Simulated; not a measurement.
# Neighbours in V₃Ga, shell by shell

V₃Ga, cubic, space group Pm3̄n (No. 223), with a = 4.761 Å. Cell and atoms were relaxed with r²SCAN.

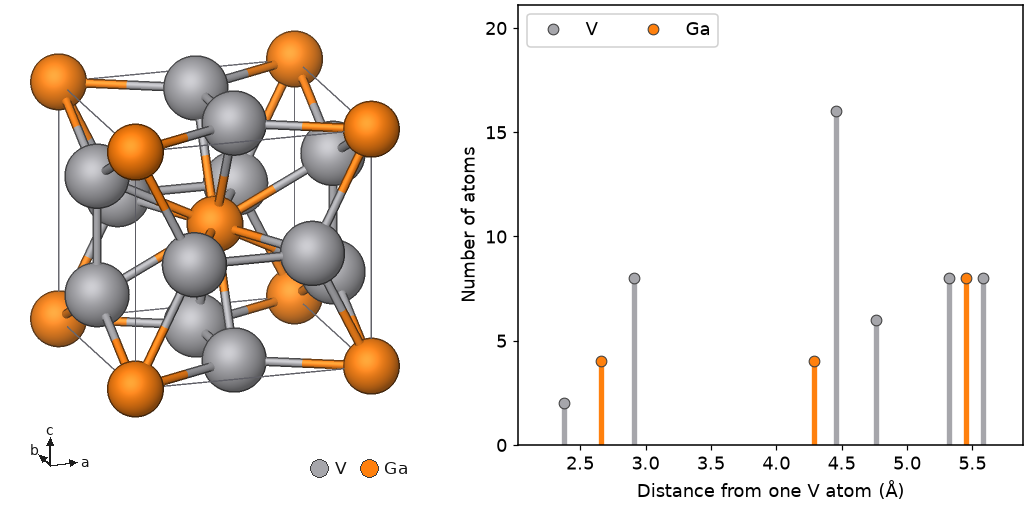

Counting outward from one V, the atoms come in shells: 2 V at 2.38 Å, 4 Ga at 2.66 Å, 8 V at 2.92 Å and 4 Ga at 4.29 Å. A pair distribution function has its peaks at these distances, each broadened by the atoms' motion. The nearest atoms are V themselves.

```
distance (Å)  element  atoms
       2.380        V      2
       2.661       Ga      4
       2.915        V      8
       4.291       Ga      4
       4.453        V     16
       4.761        V      6
       5.323        V      8
       5.454       Ga      8
       5.582        V      8
```

The structure is taken as given: this run doesn't tell whether it is the form that the compound takes at room conditions.

Run time: 59 s on 4 threads of Arm Neoverse V2, shared host (cell relaxation, r2SCAN, spin-polarised, V3Ga, 8 atoms, k-mesh 8×8×8, cutoff 500 eV).
